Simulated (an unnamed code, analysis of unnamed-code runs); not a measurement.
# LiF (Fm-3m): V_F (F centre), q = 0, part 2 of 2

Wanted: the geometry of V_F (F centre) at charge 0 in LiF (Fm-3m), and the states that it brings. We take a cell of 216 host atoms with 1 F taken out.

unnamed code; plane-wave PAW DFT, PBE; relaxation and single points of a defect supercell.

So far: Starting point; Relaxing the atoms, PBE.

## 3. Single point

Level of this step: plane-wave PAW DFT, PBE; single point of a neutral defect supercell on the structure relaxed with PBE (unnamed code).

This run also reports how far each state near the gap is spread, and the spin density at the nuclei.

The input, q0_M1.point/input.yaml:

```yaml
crystal:
  checkpoint: "../q0_M1.relax_smeared.run"
  host: checkpoint
basis:
  ecutwfc: 420
  xc_grid: 2
hamiltonian:
  xc: pbe
kpoints:
  mp_grid: { grid: [1, 1, 1] }
magnetization:
  spin_polarized: true
  initial_magnetization: 1
  spin_locking: { lock_magnetization: hard }
scf:
  occupations: { method: fermi_dirac, width: 0.01 }
  max_iter: 80
output:
  forces: true
  eigenvalues: true
  charged_corrections:
    epsilon: 2.05
    static_epsilon: 11.08
    defect_position: [0.5, 0.5, 0.5]
  eigenstates: { localisation: true }
  populations: true
  efg: {}
  band_densities: [{ bands: [v1, v1] }, { bands: [c1, c1] }]
  write_density: true
  write_potential: true
  volumetric_format: npy
  elf: true
checkpoint:
  read: "../q0_M1.relax_smeared.run"
  write: "../q0_M1.point.run"
  compress: false
  write_wavefunctions: false
  write_every: 100000
```

Command:

```
$ dft run input.yaml --threads 4 --pin off --max-ram 18841MiB --backend cpu --events-out ev --progress --plain --runs-dir out
```

Numbers of over 12 decimals in the logs are rounded to 6 here.

What it wrote:

```text
[...]
crystal.checkpoint: the structure is that of <dir>, a `relax` run, at its step 4: its result, under pbe at a charge of 0 e; 215 atoms read, 0 with a starting moment; crystal.structure_sha256 for this input is
[...]
Crystal: 215 atoms, lattice volume = 1816.942 Å³
Basis set: ecut = 420 eV, 35513 PW (Γ), exchange–correlation on 180×180×180 points (8 copies of the dense FFT grid, shifted against one another)
Bands: 752, of which v1, the nominal top of the filled ones, is band 537 counted from 1 (536 counted from 0)
Symmetry: 1 space group operations
[...]
k-points: 1
[...]
Stability of the state it starts from, as read at its close in the collinear treatment: not read negative (Ritz values of 1 − χ₀K, real part plus size of imaginary part, from 1.1 to 1.1, by its mixing steps under no symmetry); [...]
Starting moments: Σ|m| = 1 μB on 215 of 215 sites; this step starts from the density that it was given
[...]
SCF iter   1: F=—  HF=-108933.928376 eV  |F-HF|=—  |Δ(HF+E_count)|=         —  Δρ=5.84e-7 (↑5.84e-7 ↓5.77e-7)  dr2=1.69e-8  dr2_m=9.27e-11  M=1.000 μB ∫|m|=1.013 μB  β_m=0.30  ethr=4.95e-12  ⟨swp⟩=4.5  Hψ=3537  notcnv=0
[...]
SCF iter   2: F=-108933.928376 eV  HF=-108933.928376 eV  |F-HF|=1.02e-9  |Δ(HF+E_count)|=  4.37e-10  Δρ=3.61e-7 (↑3.61e-7 ↓3.52e-7)  dr2=7.52e-9  dr2_m=5.43e-11  M=1.000 μB ∫|m|=1.013 μB  ethr=1.58e-12  ⟨swp⟩=5.0  Hψ=4994  notcnv=0
SCF 1 converged in 2 iterations: F = -108933.928376 eV  dr2 = 7.52e-9
[...]
SCF converged after 2 iterations
[...]
Magnetization: 1.0000 μB (537.0000 up, 536.0000 down)
Absolute magnetization: 1.0133 μB (∫|ρ↑−ρ↓|, with the PAW one-centre terms)
[...]
Per-site moments (μB) at R_I (Å): [(2.2155019939507253e-7, 0.838616), (9.619347637276767e-7, 0.838569), (9.624602907845635e-7, 0.838662), [... 212 left out ...]
Free energy (F): -108933.928376 eV
[...]
Internal energy: -108933.928376 eV  (E = F + TS)
E sigma→0 (E₀):  -108933.928376 eV
Fermi energy:    7.420469 (↑ 8.112533, ↓ 4.483943) eV
[...]
--- Forces (eV/Å), atoms counted from 1 ---
  atom   1  Li     0.00004426    -0.00005451     0.00015989
  atom   2  Li    -0.00018646     0.00079415     0.00060824
  [... 103 atoms left out ...]
  atom 106  Li     0.00402040     0.00026512    -0.00033167
  atom 107  Li    -0.00047232     0.00449891    -0.00004580
  atom 108  Li     0.00030480    -0.00028858     0.00414984
  atom 109  F     -0.00216956    -0.00183645     0.00006707
  atom 110  F     -0.00195668    -0.00032664    -0.00180906
  atom 111  F      0.00011903    -0.00189485    -0.00193579
  [... 3 atoms left out ...]
  atom 115  Li    -0.00029388     0.00013082    -0.00427701
  [... 2 atoms left out ...]
  atom 118  F      0.00066891    -0.00182954     0.00201001
  [... 11 atoms left out ...]
  atom 130  Li     0.00001854    -0.00388014    -0.00011694
  [... 46 atoms left out ...]
  atom 177  Li    -0.00398945    -0.00015616    -0.00007929
  [... 38 atoms left out ...]
  max |Σ_I F_I| component: 1.90e-3 eV/Å
--- PAW observables at the nuclei: V_zz in 10²¹ V/m², potentials from the cell's mean, atoms counted from 1 ---
  [... 210 lines on atoms farther from the defect left out ...]
  atom 106  Li V_zz =    -0.018427   η = 0.0065   by run symmetry: allowed
            electrostatic potential = -166.619581 V   contact ρ = 94.469308 e/Å³   contact ρ_s (e/Å³): all electrons +0.150370, valence +0.144970
  atom 107  Li V_zz =    -0.018404   η = 0.0058   by run symmetry: allowed
[...]
atom 108  Li V_zz =    -0.018449   η = 0.0049   by run symmetry: allowed
[...]
atom 109  F  V_zz =    -0.108670   η = 0.7755   by run symmetry: allowed
[...]
atom 110  F  V_zz =    -0.108598   η = 0.7767   by run symmetry: allowed
[...]
atom 111  F  V_zz =    -0.108306   η = 0.7729   by run symmetry: allowed
[...]
atom 115  Li V_zz =    -0.018515   η = 0.0009   by run symmetry: allowed
[...]
atom 118  F  V_zz =    -0.108225   η = 0.7671   by run symmetry: allowed
[...]
atom 130  Li V_zz =    -0.018507   η = 0.0059   by run symmetry: allowed
[...]
atom 177  Li V_zz =    -0.018561   η = 0.0019   by run symmetry: allowed
[...]
--- Band table (eV) ---
[...]
--- Löwdin populations: 215 sites ---
  site symbol       q [e]    m [muB]
     0     Li      2.2188     0.0001
     1     Li      2.2187     0.0000
  [... 103 atoms left out ...]
   105     Li      2.2971     0.1027
   106     Li      2.2971     0.1027
   107     Li      2.2971     0.1027
   108      F      7.7272     0.0099
   109      F      7.7272     0.0099
   110      F      7.7272     0.0099
  [... 3 atoms left out ...]
   114     Li      2.2972     0.1027
  [... 2 atoms left out ...]
   117      F      7.7272     0.0099
  [... 11 atoms left out ...]
   129     Li      2.2972     0.1028
  [... 46 atoms left out ...]
   176     Li      2.2972     0.1028
  [... 38 atoms left out ...]
  spilling = 0.005848 (of n_electrons = 1073.000000)
--- Band densities, each state counted as filled ---
  window                                       electrons  max residual (eV)  cut levels
  bands: [v1, v1]                    1.000000 + 1.000000             1.6e-4           0
  bands: [c1, c1]                    1.000000 + 1.000000             3.6e-5           0
```

Elapsed: 1.9 min, on 4 threads of Arm Neoverse V1, shared host; peak memory 6 GiB; 7.6 min of CPU time.

States next to the filling edge at the first k-point, on the run's own zero (eigenstates.tsv). The participation number counts the atoms that a state is spread over, of 215; bands count from 0.

| spin | band | energy (eV) | occupation | participation | largest share on | share |
| --- | --- | --- | --- | --- | --- | --- |
| down | 530 | 0.671 | 1.00 | 77.0 | F23 | 0.03 |
| down | 531 | 0.672 | 1.00 | 79.0 | F5 | 0.03 |
| down | 532 | 0.672 | 1.00 | 78.9 | F7 | 0.02 |
| down | 533 | 0.714 | 1.00 | 111.4 | F63 | 0.01 |
| down | 534 | 0.714 | 1.00 | 112.1 | F30 | 0.01 |
| down | 535 | 0.714 | 1.00 | 111.3 | F140 | 0.01 |
| down | 536 | 8.243 | 0.00 | 11.5 | Li106 | 0.12 |
| down | 537 | 9.661 | 0.00 | 206.8 | Li1 | 0.01 |
| down | 538 | 10.600 | 0.00 | 115.0 | F110 | 0.02 |
| down | 539 | 10.600 | 0.00 | 123.9 | F132 | 0.02 |
| down | 540 | 10.600 | 0.00 | 112.7 | Li200 | 0.02 |
| up | 531 | 0.669 | 1.00 | 92.5 | F197 | 0.02 |
| up | 532 | 0.669 | 1.00 | 77.0 | F23 | 0.03 |
| up | 533 | 0.713 | 1.00 | 110.3 | F63 | 0.01 |
| up | 534 | 0.713 | 1.00 | 111.1 | F30 | 0.01 |
| up | 535 | 0.713 | 1.00 | 110.2 | F140 | 0.01 |
| up | 536 | 6.598 | 1.00 | 9.6 | Li106 | 0.13 |
| up | 537 | 9.627 | 0.00 | 209.2 | Li1 | 0.01 |
| up | 538 | 10.513 | 0.00 | 73.8 | Li108 | 0.03 |
| up | 539 | 10.513 | 0.00 | 76.6 | Li107 | 0.04 |
| up | 540 | 10.513 | 0.00 | 73.7 | Li108 | 0.03 |
| up | 541 | 10.662 | 0.00 | 128.7 | Li100 | 0.02 |

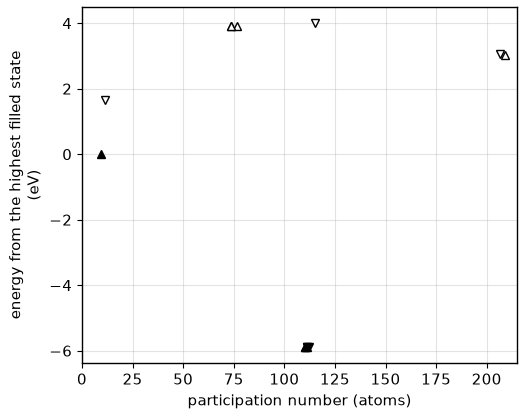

States next to the filling edge at the first k-point: energy against spread. Filled marks are occupied, open marks empty; triangles up and down are the spins.

Under PBE at the zone centre alone, the highest filled state is spin up, spread over 10 of 215 atoms, and the lowest empty one, 1.64 eV above it, is spin down, spread over 11 of 215 atoms.

Valence electrons by atom (Löwdin), nearest atoms first, with the excess over far atoms of the same element, which can also hold differences between inequivalent host sites (the log counts sites from 0):

| atom | distance from the centre (Å) | electrons | excess |
| --- | --- | --- | --- |
| Li106 | 2.08 | 2.297 | 0.078 |
| Li107 | 2.08 | 2.297 | 0.078 |
| Li108 | 2.09 | 2.297 | 0.078 |
| Li115 | 2.09 | 2.297 | 0.078 |
| Li130 | 2.09 | 2.297 | 0.078 |
| Li177 | 2.09 | 2.297 | 0.078 |
| F109 | 2.89 | 7.727 | 0.002 |
| F110 | 2.89 | 7.727 | 0.002 |

The atoms' spheres hold 0.21 of the 1 μB, none over 0.02 μB.

Isotropic hyperfine couplings from the contact spin densities (Fermi contact term with core polarisation, no dipolar part), the largest:

| atom | isotope | distance from the centre (Å) | contact spin density (e/Å³) | A (MHz) |
| --- | --- | --- | --- | --- |
| F204 | 19F | 2.89 | 0.203 | 126.6 |
| F189 | 19F | 2.89 | 0.203 | 126.6 |
| F142 | 19F | 2.89 | 0.203 | 126.6 |
| F181 | 19F | 2.89 | 0.203 | 126.5 |
| F132 | 19F | 2.89 | 0.203 | 126.5 |
| F118 | 19F | 2.89 | 0.203 | 126.5 |
| F180 | 19F | 2.89 | 0.203 | 126.5 |
| F110 | 19F | 2.89 | 0.203 | 126.5 |
| F134 | 19F | 2.89 | 0.203 | 126.5 |
| F117 | 19F | 2.89 | 0.203 | 126.5 |

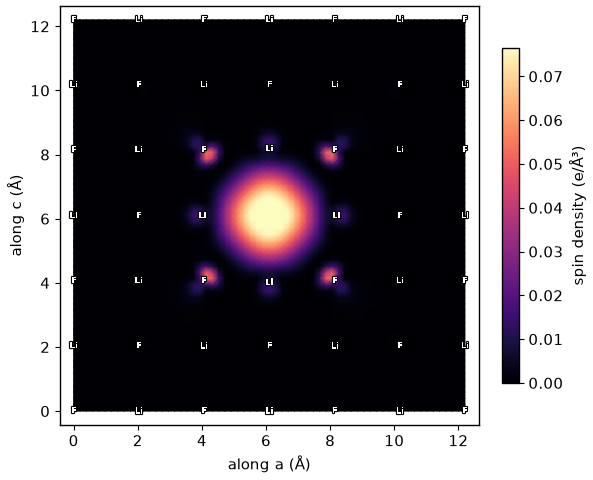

Spin density in the ac plane at fractional y = 0.500, through the centre, with atoms of Li and F within 0.45 Å of it.

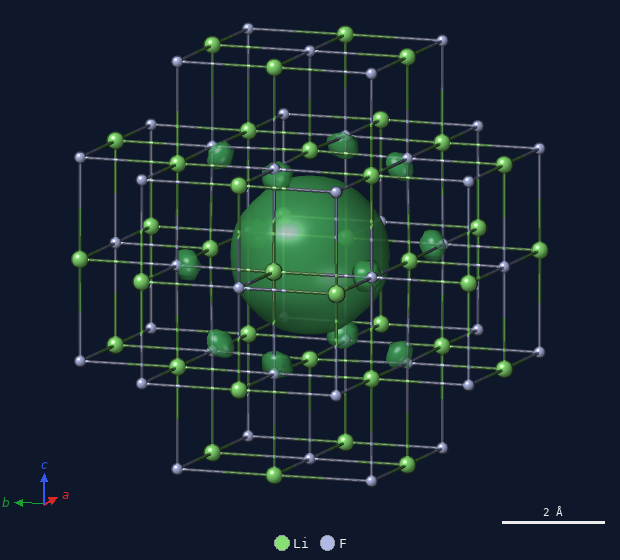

Surface of spin density = 0.019 e/Å³, which holds about 70 % of the integral of its size. Atoms within 5.5 Å of the centre are drawn.

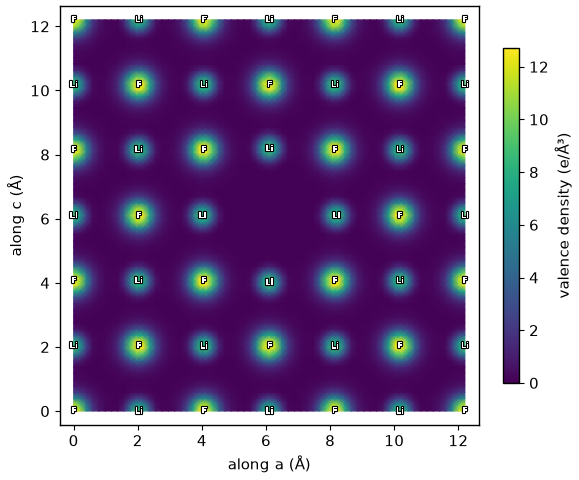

Valence density in the ac plane at fractional y = 0.500, through the centre, with atoms of Li and F within 0.45 Å of it. It is the smooth field of the valence electrons, not physical close to the nuclei.

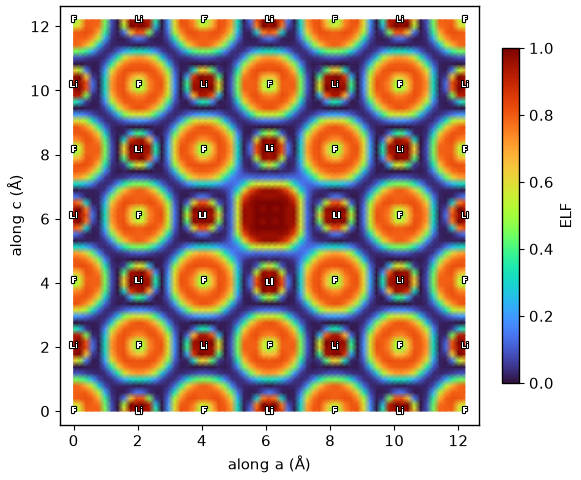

ELF in the ac plane at fractional y = 0.500, through the centre, with atoms of Li and F within 0.45 Å of it. It is the smooth field of the valence electrons, not physical close to the nuclei.

From the caveats of place-levels on the PBE run of this state at the zone centre alone, each cut to its opening words:

- charge 0 (1 μB): its only k-point is the zone centre, where a defect's energies can be off by tenths of an eV or more

## 4. What came out

| Item | Value |
| --- | --- |
| charge | 0 |
| total moment | 1.00 μB, locked in the input |
| energy gained in the first finished relaxation of this state as set up | 1.14 eV, from the randomly displaced start |
| largest displacement from the ideal sites | 0.05 Å |
| atoms nearest to the centre | Li 2.08, Li 2.08, Li 2.09, Li 2.09, Li 2.09, Li 2.09 Å |
| highest filled state at the first k-point | spin up, spread over 10 of 215 atoms |
| lowest empty state at the first k-point | 1.64 eV above it, spin down, spread over 11 of 215 atoms |
| largest contact hyperfine coupling | 127 MHz (19F, F204) |

At charge 0 the cell relaxes by 1.14 eV from its start (a figure that depends in part on that start) in its first finished relaxation; after the last one (PBE) atoms stand up to 0.05 Å from the ideal sites; at the first k-point the highest filled state is spread over 10 of 215 atoms and the lowest empty one lies 1.64 eV above it. place-levels (PBE) holds charge 0 at 1 μB. The energy fell by 1.137 eV from the randomly displaced start; against the sites as typed, Li107 ends farthest off, by 0.05 Å, once the mean shift is taken out. Limits: PBE makes the gap too small and tends to spread out bound carriers.

[Logs are printed without paths, hosts, clocks, repeated set-up lines and the standing remarks that a program may print on its own settings, such as how far it seeks lower states.]

[Hosts, paths, dates, database ids (printed as entryN), source tags and the programs' standing remarks are cut or masked in the printed files.]

[A defect's name tells the site on which it was built; relaxed atoms can leave that site.]

[For some hosts the program warned that the k-mesh of the response run may be too coarse for force constants and the static dielectric constant; such warnings are not shown here.]
